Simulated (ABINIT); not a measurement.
**TiPd: optical-spectrum calculation (part 1 of 2)**

TiPd (P4/mmm, 2 atoms in the cell), computed with Kohn-Sham DFT of a periodic cell, LDA, PseudoDojo NC SR LDA v0.4.1 standard, no spin polarisation (ABINIT 10.8.3).

The structure derives from a Materials Project entry.

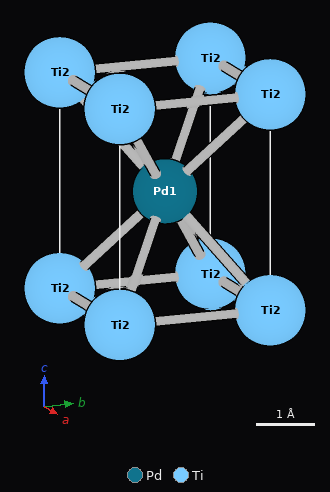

The structure as given in the input (ball-and-stick view of the cell of the calculation, seen slightly off an axis; atoms are numbered from 1 in the order of the input). An atom can appear more than once, as a periodic image. Near neighbours in the periodic cell (some may lie outside the picture): Pd has 4 Pd at 2.81 Å and 8 Ti at 2.77 Å; Ti has 8 Pd at 2.77 Å and 4 Ti at 2.81 Å.

### The input
```
# Datasets
ndtset 3

# Pseudopotentials
pp_dirpath "./"
pseudos "Pd.upf, Ti.upf"

# Structure
acell 2.81470904 2.81470904 3.86576424 Angstrom
rprim
     1.0000000000     0.0000000000     0.0000000000
     0.0000000000     1.0000000000     0.0000000000
     0.0000000000     0.0000000000     1.0000000000
ntypat 2
znucl 46 22
natom 2
typat 1 2
xred
            1/2            1/2            1/2
            0.0            0.0            0.0

# Plane-wave basis
ecut 35.0

# k points
ngkpt 16 16 12
nshiftk 1
shiftk 0.5 0.5 0.5
istwfk *1

# Exchange and correlation
ixc 7

# Bands and occupations
occopt 4
tsmear 0.00499791

# SCF cycle
nstep 80

# Output
iomode 3
prteig 0
prtebands 0

# Dataset 1: ground state
nband1 19
tolvrs1 1.0e-12
prtden1 1
prtwf1 0
kptopt1 1

# Dataset 2: empty bands at fixed density
iscf2 -3
getden2 1
nband2 27
nbdbuf2 4
tolwfr2 1.0e-12
nstep2 120
prtden2 0
kptopt2 1

# Dataset 3: wave functions and velocity matrix elements in the full zone
optdriver3 8
wfk_task3 "wfk_optics_fullbz"
getwfk3 2
nband3 23
kptopt3 1
prtevk3 1
inclvkb3 2
```

### File optic.abi
```
&FILES
 ddkfile_1 = 'runo_DS3_1_EVK.nc',
 ddkfile_2 = 'runo_DS3_2_EVK.nc',
 ddkfile_3 = 'runo_DS3_3_EVK.nc',
 wfkfile = 'runo_DS3_WFK.nc'
/
&PARAMETERS
 broadening = 0.005512,
 domega = 0.002,
 maxomega = 0.8,
 scissor = 0.000000,
 tolerance = 0.002
/
&COMPUTATIONS
 num_lin_comp = 2,
 lin_comp = 11,33,
 num_nonlin_comp = 0
/
```

Launch command:
```bash
mpirun --bind-to none -np 4 abinit run.abi > log 2>&1
optic optic.abi > optic.log 2>&1
```

### Log
```
.Version 10.8.3 of ABINIT
 DATASET    1 : space group P4/m m m (#123); Bravais tP (primitive tetrag.)
================================================================================
 Values of the parameters that define the memory need for DATASET  1.
     intxc =       0    ionmov =       0      iscf =       7    lmnmax =       6
     lnmax =       6     mgfft =      40  mpssoang =       3    mqgrid =    3001
     natom =       2  nloc_mem =       1    nspden =       1   nspinor =       1
    nsppol =       1      nsym =      16    n1xccc =    2501    ntypat =       2
    occopt =       4   xclevel =       1
       mpw =        2063          nfft =       36000          nkpt =         216
================================================================================
================================================================================

 DATASET    2 : space group P4/m m m (#123); Bravais tP (primitive tetrag.)
================================================================================
 Values of the parameters that define the memory need for DATASET  2.
     intxc =       0    ionmov =       0      iscf =      -3    lmnmax =       6
     lnmax =       6     mgfft =      40  mpssoang =       3    mqgrid =    3001
     natom =       2  nloc_mem =       1    nspden =       1   nspinor =       1
    nsppol =       1      nsym =      16    n1xccc =    2501    ntypat =       2
    occopt =       4   xclevel =       1
       mpw =        2063          nfft =       36000          nkpt =         216
================================================================================
================================================================================

 DATASET    3 : space group P4/m m m (#123); Bravais tP (primitive tetrag.)
================================================================================
 Values of the parameters that define the memory need for DATASET  3.
     intxc =       0    ionmov =       0      iscf =       7    lmnmax =       6
     lnmax =       6     mgfft =      40  mpssoang =       3    mqgrid =    3001
     natom =       2  nloc_mem =       1    nspden =       1   nspinor =       1
    nsppol =       1      nsym =      16    n1xccc =    2501    ntypat =       2
    occopt =       4   xclevel =       1
       mpw =        2063          nfft =       36000          nkpt =         216
================================================================================
================================================================================

--------------------------------------------------------------------------------
------------- Echo of variables that govern the present computation ------------
--------------------------------------------------------------------------------
 -outvars: echo values of preprocessed input variables --------
            acell      5.3190292097E+00  5.3190292097E+00  7.3052356809E+00 Bohr
              amu      1.06420000E+02  4.78800000E+01
             ecut      3.50000000E+01 Hartree
           getden1          0
           getden2          1
           getden3          0
           getwfk1          0
           getwfk2          0
           getwfk3          2
             iscf1          7
             iscf2         -3
             iscf3          7
              ixc           7
           jdtset        1    2    3
                       outvar_i_n : Printing only first  50 k-points.
         kptrlatt       16    0    0      0   16    0      0    0   12
          kptrlen      8.51044674E+01
            natom           2
            nband1         19
            nband2         27
            nband3         23
           nbdbuf1          0
           nbdbuf2          4
           nbdbuf3          0
           ndtset           3
            ngfft          30      30      40
             nkpt         216
            nstep1         80
            nstep2        120
            nstep3         80
             nsym          16
           ntypat           2
                       prtocc : prtvol=0, do not print more k-points.
                       prtocc : prtvol=0, do not print more k-points.
                       prtocc : prtvol=0, do not print more k-points.
           occopt           4
        optdriver1          0
        optdriver2          0
        optdriver3          8
           prtden1          1
           prtden2          0
           prtden3          1
        prtebands           0
           prteig           0
           prtevk1          0
           prtevk2          0
           prtevk3          1
            prtwf1          0
            prtwf2          1
            prtwf3          1
           shiftk      5.00000000E-01  5.00000000E-01  5.00000000E-01
          spgroup         123
           tolvrs1     1.00000000E-12
           tolvrs2     0.00000000E+00
           tolvrs3     0.00000000E+00
           tolwfr1     0.00000000E+00
           tolwfr2     1.00000000E-12
           tolwfr3     0.00000000E+00
           tsmear      4.99791000E-03 Hartree
            typat      1  2
         wfk_task1          0
         wfk_task2          0
         wfk_task3          7
                       outvars : Printing only first  50 k-points.
           xangst      1.4073545200E+00  1.4073545200E+00  1.9328821200E+00
                       0.0000000000E+00  0.0000000000E+00  0.0000000000E+00
            xcart      2.6595146049E+00  2.6595146049E+00  3.6526178405E+00
                       0.0000000000E+00  0.0000000000E+00  0.0000000000E+00
             xred      5.0000000000E-01  5.0000000000E-01  5.0000000000E-01
                       0.0000000000E+00  0.0000000000E+00  0.0000000000E+00
            znucl       46.00000   22.00000

================================================================================

 chkinp: Checking input parameters for consistency, jdtset=   1.

 chkinp: Checking input parameters for consistency, jdtset=   2.

 chkinp: Checking input parameters for consistency, jdtset=   3.

================================================================================
== DATASET  1 ==================================================================

--- !DatasetInfo
iteration_state: {dtset: 1, }
dimensions: {natom: 2, nkpt: 216, mband: 19, nsppol: 1, nspinor: 1, nspden: 1, mpw: 2063, }
cutoff_energies: {ecut:  35.0, pawecutdg:  -1.0, }
electrons: {nelect:   3.00000000E+01, charge:   0.00000000E+00, occopt:   4.00000000E+00, tsmear:   4.99791000E-03, }
meta: {optdriver: 0, ionmov: 0, optcell: 0, iscf: 7, paral_kgb: 0, }
...

 Exchange-correlation functional for the present dataset will be:
  LDA: Perdew-Wang 92 LSD fit to Ceperley-Alder data - ixc=7
  J.P.Perdew and Y.Wang, PRB 45, 13244 (1992)

 Real(R)+Recip(G) space primitive vectors, cartesian coordinates (Bohr,Bohr^-1):
 R(1)=  5.3190292  0.0000000  0.0000000  G(1)=  0.1880042  0.0000000  0.0000000
 R(2)=  0.0000000  5.3190292  0.0000000  G(2)=  0.0000000  0.1880042  0.0000000
 R(3)=  0.0000000  0.0000000  7.3052357  G(3)=  0.0000000  0.0000000  0.1368881
 Unit cell volume ucvol=  2.0668025E+02 bohr^3
 Angles (23,13,12)=  9.00000000E+01  9.00000000E+01  9.00000000E+01 degrees

 getcut: wavevector=  0.0000  0.0000  0.0000  ngfft=  30  30  40
         ecut(hartree)=     35.000   => boxcut(ratio)=   2.05602

--- Pseudopotential description ------------------------------------------------
- pspini: atom type   1  psp file is ./Pd.upf
  46.00000  18.00000  180309                  znucl, zion, pspdat
12 -1012 2 -1 1222                            pspcod,pspxc,lmax,lloc,mmax
     nproj     2     2     2

- pspini: atom type   2  psp file is ./Ti.upf
  22.00000  12.00000  180309                  znucl, zion, pspdat
12 -1012 2 -1 1568                            pspcod,pspxc,lmax,lloc,mmax
     nproj     2     2     2

   1.23360541E+03                                ecore*ucvol(ha*bohr**3)
--------------------------------------------------------------------------------

================================================================================

--- !BeginCycle
iteration_state: {dtset: 1, }
solver: {iscf: 7, nstep: 80, nline: 4, wfoptalg: 0, }
tolerances: {tolvrs: 1.00E-12, }
...

     iter   Etot(hartree)      deltaE(h)  residm     vres2
 ETOT  1  -192.06247095105    -1.921E+02 3.028E-01 9.657E+03
 ETOT  2  -190.39632170776     1.666E+00 3.559E-01 2.204E+04
 ETOT  3  -193.58235955204    -3.186E+00 1.018E-01 3.863E+03
 ETOT  4  -194.15320376071    -5.708E-01 9.396E-02 9.583E+02
 ETOT  5  -194.34290646154    -1.897E-01 1.197E-01 2.249E+01
 ETOT  6  -194.34787682814    -4.970E-03 5.929E-02 1.038E+00
 ETOT  7  -194.34796388422    -8.706E-05 1.115E-02 8.599E-01
 ETOT  8  -194.34812972280    -1.658E-04 6.975E-03 7.982E-02
 ETOT  9  -194.34814731678    -1.759E-05 4.696E-03 4.663E-05
 ETOT 10  -194.34814739438    -7.760E-08 4.577E-03 9.777E-05
 ETOT 11  -194.34814743628    -4.190E-08 1.328E-03 3.340E-06
 ETOT 12  -194.34814744157    -5.298E-09 1.834E-03 1.821E-06
 ETOT 13  -194.34814744330    -1.726E-09 7.542E-04 1.087E-07
 ETOT 14  -194.34814744370    -3.969E-10 1.650E-03 1.390E-10
 ETOT 15  -194.34814744379    -9.834E-11 7.076E-04 3.304E-09
 ETOT 16  -194.34814744383    -3.163E-11 1.699E-03 5.979E-11
 ETOT 17  -194.34814744383    -8.242E-12 6.548E-04 2.489E-10
 ETOT 18  -194.34814744384    -3.581E-12 1.318E-03 7.944E-13

 At SCF step   18       vres2   =  7.94E-13 < tolvrs=  1.00E-12 =>converged.

 Cartesian components of stress tensor (hartree/bohr^3)
  sigma(1 1)=  3.75663407E-04  sigma(3 2)=  0.00000000E+00
  sigma(2 2)=  3.75663407E-04  sigma(3 1)=  0.00000000E+00
  sigma(3 3)=  3.75833208E-04  sigma(2 1)=  0.00000000E+00
```

Time and hardware: the ABINIT run behind this (2 atoms in its input) took 3.5 min of wall time on 4 MPI ranks of Arm Neoverse V1. The host was shared, so the time is rough.
